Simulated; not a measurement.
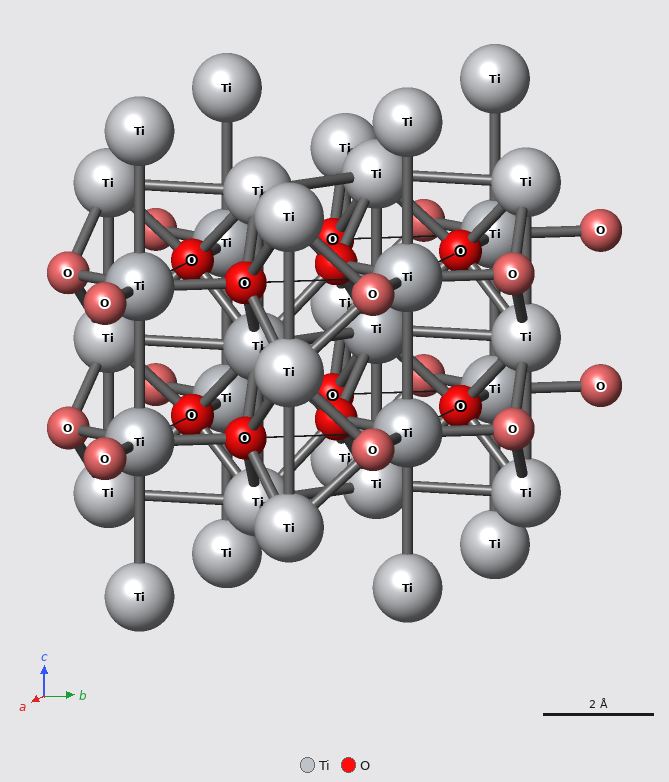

Figure 1. The input geometry (ball-and-stick view of the cell of the calculation, seen slightly off an axis; neighbours outside the cell are drawn fainter). An atom can appear more than once, as a periodic image.

## Single-point calculation, with input and output: TiO

TiO (P-62m, 6 atoms in the cell), computed with DFT r2SCAN, scalar-relativistic, plane waves, PAW, spin-polarised.

The structure derives from a Materials Project entry.

**The input**
```yaml
crystal:
  lattice:
    - [4.989087772, 0.0, 0.0]
    - [-2.494543886, 4.3206767523, 0.0]
    - [0.0, 0.0, 2.87331344]
  atoms:
    - { symbol: Ti, position: [0.66666667, 0.33333333, 0.5], spin: 1.0 }
    - { symbol: Ti, position: [0.33333333, 0.66666667, 0.5], spin: 1.0 }
    - { symbol: Ti, position: [0.0, 0.0, 0.0], spin: 1.0 }
    - { symbol: O, position: [0.60555924, 0.60555924, 0.0] }
    - { symbol: O, position: [0.39444076, 0.0, 0.0] }
    - { symbol: O, position: [0.0, 0.39444076, 0.0] }
basis:
  ecutwfc: 500
kpoints:
  mp_grid: { grid: [6, 6, 6] }
hamiltonian:
  xc: r2scan
scf:
  occupations: { method: gaussian, width: 0.1 }
  lower_state_search: "off"
output:
  forces: true
  stress: true
  eigenvalues: true
  populations: true
magnetization:
  spin_polarized: true
```

Machine: 2 threads of Oxide Virtual Turin-like (Zen 5), 32 GiB of memory available, shared host.

Command:
```bash
dft run input.yaml --threads 2 --pin off --max-ram 5120MiB --backend cpu --events-out ev --progress --plain --runs-dir out
```

**The program's output**
```
Engine: dft, x86_64-unknown-linux-gnu
Pseudopotentials: kind: paw
Pseudopotential: Ti, paw, valence charge 12, recommended cutoff 500 eV (meta_gga), Ti.paw
Pseudopotential: O, paw, valence charge 6, recommended cutoff 500 eV (meta_gga), O.paw
Functional definition: r2SCAN
  parameter k0 = 0.174
  parameter k1 = 0.065
  parameter a1 = 4.9479
  exchange = r2scan_x(k0 = k0, k1 = k1, a1 = a1)
  correlation = r2scan_c
Crystal: 6 atoms, lattice volume = 61.938 Å³
Basis set: ecut = 500 eV, 1565 PW (Γ), exchange–correlation on 160×160×96 points (64 copies of the dense FFT grid, shifted against one another)
Bands: 35, of which v1, the nominal top of the filled ones, is band 27 counted from 1 (26 counted from 0)
Symmetry: 12 space group operations
Space group: P-62m (ITA 189), of the structure as read, at distance tolerance 4.0e-5 Å
Magnetic group: BNS 189.221 (UNI 1451), of the structure as read, at distance tolerance 4.0e-5 Å
k-points: 28 of 216 (time reversal used)
Non-local potential: Ti, projectors of the file, l = 0: 3, l = 1: 2, l = 2: 3, l = 3: 1
Non-local potential: O, projectors of the file, l = 0: 2, l = 1: 2, l = 2: 1
PAW form: soft (Blöchl's): semilocal exchange-correlation on the pseudo side does not see the compensation charge
PAW frozen core: Ti, regenerated for the run's functional (the file was generated under x = pbe(κ = 0.804, μ = 0.2195149727645171), c = pbe(β = 0.06672455060314922))
PAW frozen core: O, regenerated for the run's functional (the file was generated under x = pbe(κ = 0.804, μ = 0.2195149727645171), c = pbe(β = 0.06672455060314922))
PAW one-centre angular grid: Ti, 590 points (default); XC on 160 Gauss nodes
PAW one-centre angular grid: O, 302 points (default); XC on 160 Gauss nodes
Initial density: superposition of atomic densities (chi_scale 0.1, normalization cell, long waves kept (reshape's long-wave potential 0.02 eV rms))
Starting moments: Σ|m| = 3 μB on 3 of 6 sites
Initial wavefunctions: pseudopotential atomic-orbital guess
Functional: x = r2scan, c = r2scan; τ floored in thin density (d = 2e-4 eV/Å³)
SCF iter   1: F=-9220.630309 eV  HF=-9227.083930 eV  |F-HF|=6.45e0  |Δ(HF+E_count)|=         —  Δρ=7.47e-2 (↑6.20e-2 ↓7.47e-2)  dr2=8.91e0  dr2_τ=1.18e-1  dr2_m=1.42e0  M=0.396 μB ∫|m|=0.777 μB  β_m=0.30  ethr=3.10e-3  ⟨swp⟩=5.0  Hψ=7725  notcnv=0
preconditioner: auto → Kerker (q_TF=auto, 2.667 Å⁻¹)  [metal: Δε(μ)=0.031 eV  Ē_g=10.114 eV  σ=0.100 eV  W_gap=0.17  n_scr=26 (ndim 8)  ℏωp=25.8 eV  f_vac=0.000  D(μ)=1.74/eV (n_scr^D=8)]
spin=Collinear: Kerker preconditioning applied to the charge; magnetization (m = ρ↑ − ρ↓) channel mixes plain (no charge-response kernel on spin).
SCF iter   2: F=-9227.639722 eV  HF=-9227.124927 eV  |F-HF|=5.15e-1  |Δ(HF+E_count)|=   4.10e-2  Δρ=4.74e-2 (↑4.07e-2 ↓4.74e-2)  dr2=7.08e-1  dr2_τ=5.06e-2  dr2_m=8.71e-1  M=0.211 μB ∫|m|=0.549 μB  β_m=0.30  ethr=3.10e-3  ⟨swp⟩=2.3  Hψ=3829  notcnv=0  defer=120  κ⁻¹=1.0e0(r=1)
SCF iter   3: F=-9227.768984 eV  HF=-9227.521627 eV  |F-HF|=2.47e-1  |Δ(HF+E_count)|=   3.97e-1  Δρ=3.40e-2 (↑3.15e-2 ↓3.40e-2)  dr2=4.52e-1  dr2_τ=1.23e-2  dr2_m=4.95e-1  M=0.136 μB ∫|m|=0.432 μB  β_m=0.30  ethr=1.31e-3  ⟨swp⟩=2.1  Hψ=2797  notcnv=0  defer=129  κ⁻¹=1.8e-2(r=2)
SCF iter   4: F=-9227.873484 eV  HF=-9227.743443 eV  |F-HF|=1.30e-1  |Δ(HF+E_count)|=   2.22e-1  Δρ=2.38e-2 (↑2.38e-2 ↓2.38e-2)  dr2=1.89e-1  dr2_τ=6.02e-3  dr2_m=2.79e-1  M=0.094 μB ∫|m|=0.342 μB  β_m=0.30  ethr=8.38e-4  ⟨swp⟩=2.2  Hψ=2622  notcnv=0  defer=133  κ⁻¹=2.7e-3(r=3)
SCF iter   5: F=-9227.920605 eV  HF=-9227.846310 eV  |F-HF|=7.43e-2  |Δ(HF+E_count)|=   1.03e-1  Δρ=1.72e-2 (↑1.72e-2 ↓1.65e-2)  dr2=1.23e-2  dr2_τ=3.03e-3  dr2_m=1.56e-1  M=0.066 μB ∫|m|=0.270 μB  β_m=0.30  ethr=3.50e-4  ⟨swp⟩=2.1  Hψ=3483  notcnv=0  defer=131  κ⁻¹=2.5e-5(r=4)
SCF iter   6: F=-9227.926971 eV  HF=-9227.889740 eV  |F-HF|=3.72e-2  |Δ(HF+E_count)|=   4.34e-2  Δρ=1.27e-2 (↑1.23e-2 ↓1.27e-2)  dr2=3.42e-3  dr2_τ=1.46e-3  dr2_m=8.77e-2  M=0.048 μB ∫|m|=0.220 μB  β_m=0.33  ethr=2.27e-5  ⟨swp⟩=2.3  Hψ=3394  notcnv=0  defer=133
Mixer restart at iter 6: flushing history
spin-set hold released at iteration 6 (site moments contracting): the magnetisation degrees of freedom join the quasi-Newton model from the next iteration; the mixer history was flushed
SCF iter   7: F=-9227.930767 eV  HF=-9227.910824 eV  |F-HF|=1.99e-2  |Δ(HF+E_count)|=   2.11e-2  Δρ=9.07e-3 (↑9.01e-3 ↓9.07e-3)  dr2=1.43e-3  dr2_τ=7.52e-4  dr2_m=4.58e-2  M=0.039 μB ∫|m|=0.181 μB  β_m=0.30  ethr=6.32e-6  ⟨swp⟩=1.9  Hψ=2798  notcnv=0  defer=130  κ⁻¹=1.0e0(r=1)
SCF iter   8: F=-9227.934998 eV  HF=-9227.934123 eV  |F-HF|=8.75e-4  |Δ(HF+E_count)|=   2.33e-2  Δρ=1.71e-3 (↑1.71e-3 ↓1.06e-3)  dr2=3.20e-4  dr2_τ=3.11e-5  dr2_m=1.04e-3  M=0.012 μB ∫|m|=0.072 μB  β_m=0.30  ethr=2.65e-6  ⟨swp⟩=2.4  Hψ=3783  notcnv=0  defer=130  κ⁻¹=6.9e-3(r=2)
SCF iter   9: F=-9227.935390 eV  HF=-9227.934899 eV  |F-HF|=4.92e-4  |Δ(HF+E_count)|=   7.76e-4  Δρ=1.03e-3 (↑1.03e-3 ↓7.95e-4)  dr2=1.01e-4  dr2_τ=1.10e-5  dr2_m=4.54e-4  M=0.007 μB ∫|m|=0.050 μB  β_m=0.30  ethr=5.93e-7  ⟨swp⟩=2.0  Hψ=2825  notcnv=0  defer=130  κ⁻¹=2.3e-3(r=3)
SCF iter  10: F=-9227.935597 eV  HF=-9227.935478 eV  |F-HF|=1.19e-4  |Δ(HF+E_count)|=   5.80e-4  Δρ=5.19e-4 (↑4.60e-4 ↓5.19e-4)  dr2=4.12e-5  dr2_τ=3.37e-6  dr2_m=1.31e-4  M=0.003 μB ∫|m|=0.029 μB  β_m=0.61  ethr=1.88e-7  ⟨swp⟩=2.1  Hψ=3256  notcnv=0  defer=130  κ⁻¹=4.4e-4(r=4)
SCF iter  11: F=-9227.935708 eV  HF=-9227.935693 eV  |F-HF|=1.46e-5  |Δ(HF+E_count)|=   2.15e-4  Δρ=1.13e-4 (↑7.70e-5 ↓1.13e-4)  dr2=4.08e-6  dr2_τ=1.77e-7  dr2_m=4.20e-6  M=0.001 μB ∫|m|=0.009 μB  β_m=0.33  ethr=7.62e-8  ⟨swp⟩=2.8  Hψ=3663  notcnv=0  defer=130  κ⁻¹=7.7e-5(r=5)
SCF iter  12: F=-9227.935714 eV  HF=-9227.935705 eV  |F-HF|=8.24e-6  |Δ(HF+E_count)|=   1.22e-5  Δρ=6.67e-5 (↑5.17e-5 ↓6.67e-5)  dr2=1.36e-6  dr2_τ=4.04e-8  dr2_m=1.56e-6  M=0.000 μB ∫|m|=0.005 μB  β_m=0.30  ethr=7.56e-9  ⟨swp⟩=2.1  Hψ=3141  notcnv=0  defer=131  κ⁻¹=4.2e-6(r=6)
SCF iter  13: F=-9227.935716 eV  HF=-9227.935716 eV  |F-HF|=6.29e-7  |Δ(HF+E_count)|=   1.01e-5  Δρ=2.52e-5 (↑2.52e-5 ↓2.34e-5)  dr2=1.45e-7  dr2_τ=5.54e-9  dr2_m=3.12e-7  M=0.000 μB ∫|m|=0.003 μB  β_m=0.30  ethr=2.51e-9  ⟨swp⟩=2.2  Hψ=3367  notcnv=0  defer=132  κ⁻¹=5.1e-7(r=7)
SCF iter  14: F=-9227.935716 eV  HF=-9227.935716 eV  |F-HF|=6.43e-7  |Δ(HF+E_count)|=   2.36e-7  Δρ=1.93e-5 (↑1.93e-5 ↓1.92e-5)  dr2=3.85e-8  dr2_τ=4.27e-9  dr2_m=1.97e-7  M=0.000 μB ∫|m|=0.002 μB  β_m=0.38  ethr=1.85e-10  ⟨swp⟩=9.2  Hψ=7795  notcnv=0  κ⁻¹=3.4e-7(r=8)
iter 15 did not close the SCF: its close was put off for a magnetic moment that had not settled (scf_convergence_deferred on its scf_iter line)
SCF iter  15: F=-9227.935717 eV  HF=-9227.935717 eV  |F-HF|=3.73e-8  |Δ(HF+E_count)|=   8.37e-7  Δρ=6.79e-6 (↑6.77e-6 ↓6.79e-6)  dr2=4.23e-9  dr2_τ=4.59e-10  dr2_m=2.38e-8  M=-0.000 μB ∫|m|=0.001 μB  β_m=0.30  ethr=7.13e-11  ⟨swp⟩=5.1  Hψ=7207  notcnv=0  κ⁻¹=7.3e-8(r=8)
iter 16 did not close the SCF: its close was put off for a magnetic moment that had not settled (scf_convergence_deferred on its scf_iter line)
SCF iter  16: F=-9227.935717 eV  HF=-9227.935717 eV  |F-HF|=2.75e-8  |Δ(HF+E_count)|=   3.01e-8  Δρ=4.85e-6 (↑4.38e-6 ↓4.85e-6)  dr2=4.81e-9  dr2_τ=2.26e-10  dr2_m=1.05e-8  M=-0.000 μB ∫|m|=0.000 μB  β_m=0.46  ethr=7.84e-12  ⟨swp⟩=1.1  Hψ=5535  notcnv=0  κ⁻¹=2.5e-6(r=8)
iter 17 did not close the SCF: its close was put off for a magnetic moment that had not settled (scf_convergence_deferred on its scf_iter line)
SCF iter  17: F=-9227.935717 eV  HF=-9227.935717 eV  |F-HF|=3.21e-9  |Δ(HF+E_count)|=   4.27e-8  Δρ=1.31e-6 (↑1.31e-6 ↓1.29e-6)  dr2=5.74e-10  dr2_τ=2.01e-11  dr2_m=8.03e-10  M=-0.000 μB ∫|m|=0.000 μB  β_m=0.30  ethr=7.84e-12  ⟨swp⟩=1.4  Hψ=5701  notcnv=0  κ⁻¹=6.1e-7(r=8)
iter 18 did not close the SCF: its close was put off for a magnetic moment that had not settled (scf_convergence_deferred on its scf_iter line)
SCF iter  18: F=-9227.935717 eV  HF=-9227.935717 eV  |F-HF|=2.09e-9  |Δ(HF+E_count)|=   3.24e-9  Δρ=8.59e-7 (↑8.59e-7 ↓7.49e-7)  dr2=2.08e-10  dr2_τ=1.24e-11  dr2_m=2.53e-10  M=-0.000 μB ∫|m|=0.000 μB  β_m=0.30  ethr=1.06e-12  ⟨swp⟩=1.0  Hψ=5479  notcnv=0  κ⁻¹=3.5e-7(r=8)
iter 19 did not close the SCF: its close was put off for a magnetic moment that had not settled (scf_convergence_deferred on its scf_iter line)
SCF iter  19: F=-9227.935717 eV  HF=-9227.935717 eV  |F-HF|=5.58e-10  |Δ(HF+E_count)|=   2.52e-9  Δρ=5.38e-7 (↑5.38e-7 ↓4.76e-7)  dr2=1.16e-10  dr2_τ=4.93e-12  dr2_m=9.47e-11  M=-0.000 μB ∫|m|=0.000 μB  β_m=1.20  ethr=1.00e-12  ⟨swp⟩=1.0  Hψ=5413  notcnv=0  κ⁻¹=3.8e-6(r=8)
SCF iter  20: F=-9227.935717 eV  HF=-9227.935717 eV  |F-HF|=2.55e-11  |Δ(HF+E_count)|=  8.08e-10  Δρ=1.81e-7 (↑1.40e-7 ↓1.81e-7)  dr2=3.88e-11  dr2_τ=9.42e-13  dr2_m=2.02e-12  M=0.000 μB ∫|m|=0.000 μB  ethr=1.00e-12  ⟨swp⟩=1.0  Hψ=5413  notcnv=0
WARN: the starting moments were not kept: the SCF closed with an absolute magnetisation of 7.5e-6 μB, where they sum to 3 μB in size (3 sites). That is at most 0.1 of that sum. Measured as dr2_m measures the in/out step, that magnetisation stands 1.0e-11 eV from none, at or under the dr2_threshold of 1.0e-7 eV: it is no larger than a step whose dr2_m would equal this threshold. The system may hold no moment; this SCF shows only that its start led to no more than that. To try another start: raise the starting moments (crystal.atoms[].spin, magnetization.per_species, magnetization.initial_magnetization, or on a non-collinear deck that types none of these the spinor_matrix: blocks that start its atoms; where the total moment is fixed, keep their sum and leave initial_magnetization as it is; typed ones take the place of any that the run laid by itself, positive ones on a crystal's lanthanoids without a Hubbard term where scf.initial_density.shell_occupations: [] is typed) or, if the notice of its spin-set hold's release reads "site moments contracting" or "site moments show no strong build", lengthen the hold (scf.mixing.spin_hold: { on: { confirm: 4 } }). Each may lead to a state that holds a moment. A second SCF, from the converged charge density, with the starting moments and any scf.initial_density.shell_occupations laid on it anew, would have followed, and was not run: the deck does not ask for one (magnetization.retry_lost_moments is false, the default). To let it run, set magnetization.retry_lost_moments: true and run the deck again, where that key's refused combinations let it; where memory then withholds it, that run's warning says so.
SCF 1 converged in 20 iterations: F = -9227.935717 eV  dr2 = 3.88e-11
  greatest PAW one-centre occupation: 1.003 electrons in one spin orbital (limit 2), on the Ti atom at site 1 (counted from 0), in its partial waves of l = 1
```

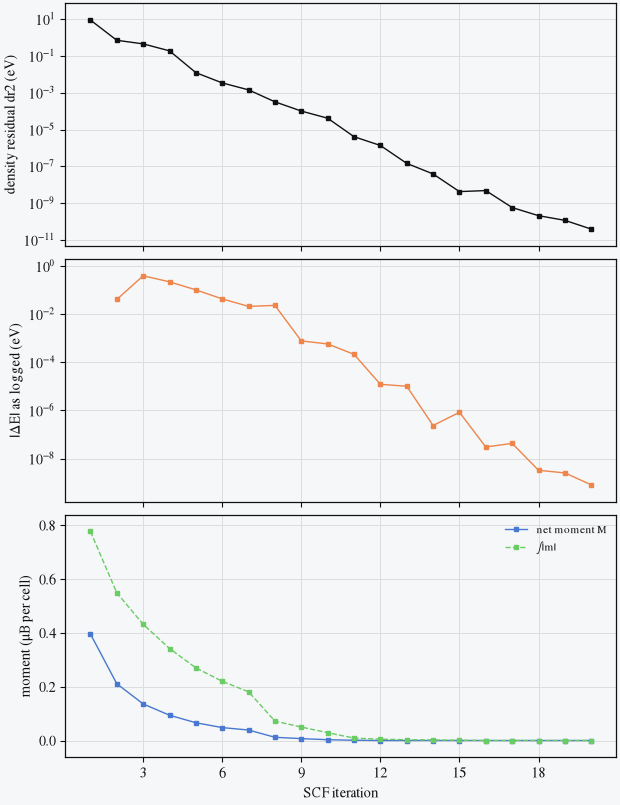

Figure 2. Convergence of the self-consistent field: density residual dr2, size of the energy change and magnetic moment against the SCF iteration. The residual falls almost steadily, with no more than small rises. The net moment goes from 0.4 to 0.0 μB per cell, and ∫|m| falls to zero.

```
this state was not tested for a lower state beside it, because the mixer in use, unlike msr1, does not test its closes by its own steps (another_mixer; see scf.mixing.algorithm and scf.lower_state_search)
SCF converged after 20 iterations
Magnetization: 0.0000 μB (27.0000 up, 27.0000 down)
Absolute magnetization: 0.0000 μB (∫|ρ↑−ρ↓|, with the PAW one-centre terms)
Spin contamination: 0.0000 ħ² per cell (⟨S²⟩ above its minimum at these occupations)
Per-site moments (μB) at R_I (Å): [(-6.296925142514789e-7, 0.8667985001749767), (-6.296925143876776e-7, 0.8667985001749766), (2.4139668563900487e-6, 0.8117585736574755), (-3.4072578749933585e-7, 0.8117585736574755), (-3.407257875880565e-7, 0.8117585736574756), (-3.407257873583753e-7, 0.8117585736574755)]
Free energy (F): -9227.935717 eV
Harris-Foulkes:  -9227.935717 eV  (|F-HF|=2.55e-11)
Internal energy: -9227.932188 eV  (E = F + TS)
E sigma→0 (E₀):  -9227.933952 eV
Entropy (-TS):   -0.003529 eV (-0.588 meV/atom)
Fermi energy:    16.065207 eV
--- Per-component energies (eV) ---
  E_band       = -418.388784
  E_kinetic    = 1357.547158
  E_local      = -3003.844257  (includes V_loc(G=0)·N_el)
  E_nonlocal   = 162.636352
  E_hartree    = 1195.257171
  E_xc         = -503.859334
  E_vxc        = -721.493769  (∫ρ·V_xc dr)
  E_paw        = -3650.458320  (= ΣΔE_a)
  E_vpaw       = -651.033224  (= ΣTr[D̂ρ^β])
  E_aug_tail   = 0.003306  (compensation charges beyond the density's cutoff)
  E_vtau       = 47.281133  (kinetic-family band-sum trace: ∫τ·v_τ [+ j·A + Jᵃ·Aᵃ] dr)
  E_ewald      = -4784.358070
  E_core_change = -0.856194  (= ΣΔE_core)
  E_smearing   = -0.003529  (= −TS)
  E_closure    = 0.000000  (closes the sum)
  Σ components = -9227.935717   (vs F -9227.935717, Δ=0.00e0)
--- Forces (eV/Å), atoms counted from 1 ---
  atom   1  Ti    -0.00000000     0.00000000     0.00000000
  atom   2  Ti    -0.00000000    -0.00000000     0.00000000
  atom   3  Ti     0.00000000     0.00000000     0.00000000
  atom   4  O      0.01309014     0.02267278     0.00000000
  atom   5  O     -0.02618027     0.00000000     0.00000000
  atom   6  O      0.01309014    -0.02267278     0.00000000
  max |Σ_I F_I| component: 2.78e-17 eV/Å
--- Stress (GPa, compression-positive) ---
       -1.649888      -0.000000       0.000000
        0.000000      -1.649888       0.000000
        0.000000       0.000000      -1.209049
  P = ⅓ Tr σ = -1.5029 GPa (-15.029 kbar)
--- Band table (eV; the first three rows and the last of 56) ---
  k-point 0 ↑: bands = ["-44.6746", "-44.5949", "-44.1494", "-20.0977", "-20.0977", "-19.7997", "-19.7997", "-19.7527", "-19.6619", "-19.4897", "-19.4897", "-18.9372", "-7.3498", "-5.8259", "-5.8259", "6.4233", "8.0524", "8.0524", "9.0379", "9.0379", "9.1752", "9.8632", "9.8632", "10.1703", "12.4128", "15.1861", "15.2382", "15.2382", "16.5807", "16.5807", "16.9449", "16.9449", "17.2407", "17.9759", "17.9759"]
  k-point 1 ↑: bands = ["-44.6601", "-44.5822", "-44.1378", "-20.0604", "-20.0604", "-19.9102", "-19.7795", "-19.7713", "-19.7713", "-19.4935", "-19.4935", "-19.0424", "-7.0833", "-5.8821", "-5.8821", "6.8707", "7.8702", "7.8702", "8.8283", "8.8283", "8.9090", "9.4267", "9.7795", "9.7795", "13.6383", "14.9261", "14.9261", "15.8186", "16.9285", "16.9285", "17.1229", "17.1229", "17.4361", "17.9155", "17.9155"]
  k-point 2 ↑: bands = ["-44.6309", "-44.5566", "-44.1147", "-20.2126", "-20.0092", "-19.9848", "-19.9848", "-19.7046", "-19.7046", "-19.5106", "-19.5106", "-19.2484", "-6.5374", "-5.9986", "-5.9986", "7.3620", "7.5519", "7.5519", "7.8112", "8.2818", "8.2818", "9.7643", "9.8568", "9.8568", "14.3686", "14.3686", "15.5781", "17.1610", "17.1610", "17.3401", "17.3401", "17.5059", "17.7887", "17.7887", "17.8710"]
  k-point 27 ↓: bands = ["-44.5801", "-44.5801", "-44.1029", "-20.2643", "-20.2643", "-19.9968", "-19.8045", "-19.8045", "-19.6234", "-19.5083", "-19.5083", "-19.3336", "-6.2428", "-6.0306", "-6.0306", "7.3403", "7.3403", "7.6867", "7.6867", "7.9846", "8.1623", "8.8233", "10.0240", "10.0240", "14.5146", "14.5687", "14.5687", "17.3350", "17.3350", "17.5878", "17.6546", "17.6546", "17.9250", "18.1327", "18.1327"]
--- Löwdin populations: 6 sites ---
  site symbol       q [e]    m [muB]
     0     Ti     11.1468    -0.0000
     1     Ti     11.1468    -0.0000
     2     Ti     11.3270     0.0000
     3      O      6.6895    -0.0000
     4      O      6.6895    -0.0000
     5      O      6.6895    -0.0000
  spilling = 0.005757 (of n_electrons = 54.000000)
```

**File populations.tsv**
```
# site	symbol	l	j	q_up	q_dn
# orbitals = lowdin
# n_electrons = 54.000000
# spilling = 0.005757
0	Ti	0_3S	-	0.958506	0.958506
0	Ti	0_4S	-	0.242874	0.242874
0	Ti	1_3P	-	2.994640	2.994640
0	Ti	2_3D	-	1.377370	1.377371
1	Ti	0_3S	-	0.958506	0.958506
1	Ti	0_4S	-	0.242874	0.242874
1	Ti	1_3P	-	2.994640	2.994640
1	Ti	2_3D	-	1.377370	1.377371
2	Ti	0_3S	-	0.963518	0.963518
2	Ti	0_4S	-	0.301601	0.301601
2	Ti	1_3P	-	2.993759	2.993759
2	Ti	2_3D	-	1.404627	1.404623
3	O	0_2S	-	0.861849	0.861849
3	O	1_2P	-	2.482912	2.482913
4	O	0_2S	-	0.861849	0.861849
4	O	1_2P	-	2.482912	2.482913
5	O	0_2S	-	0.861849	0.861849
5	O	1_2P	-	2.482912	2.482913
```

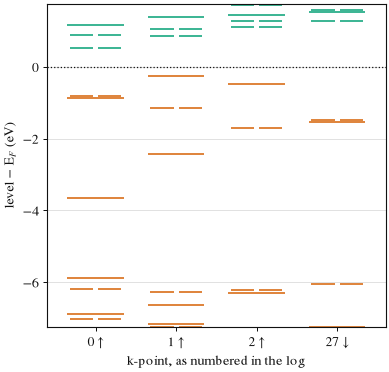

Figure 3. Kohn–Sham levels near the Fermi level (dotted) at the few k-points that the log prints; levels within 0.02 eV of each other stand side by side. The system is metallic on the full mesh.

**Key numbers**

| quantity | value |
| --- | --- |
| outcome | converged |
| space group (tolerance 0.01 Å) | P-62m (189) |
| electrons treated | 54 |
| free energy | −9227.9357 eV |
| Fermi energy | 16.065 eV |
| gap on the k-point mesh | none (metallic) |
| net moment of the cell | 0.00 μB |
| integrated absolute moment | 0.00 μB |
| pressure | −1.50 GPa |
| largest force (length of the vector) | 0.026 eV/Å |
| wall time | 28 s (CPU time 53 s) |
| peak memory | 0.59 GiB |

The electronic state found may not be the lowest one. Warnings of the run: some starting moments were not kept; the state was not tested for a lower one.
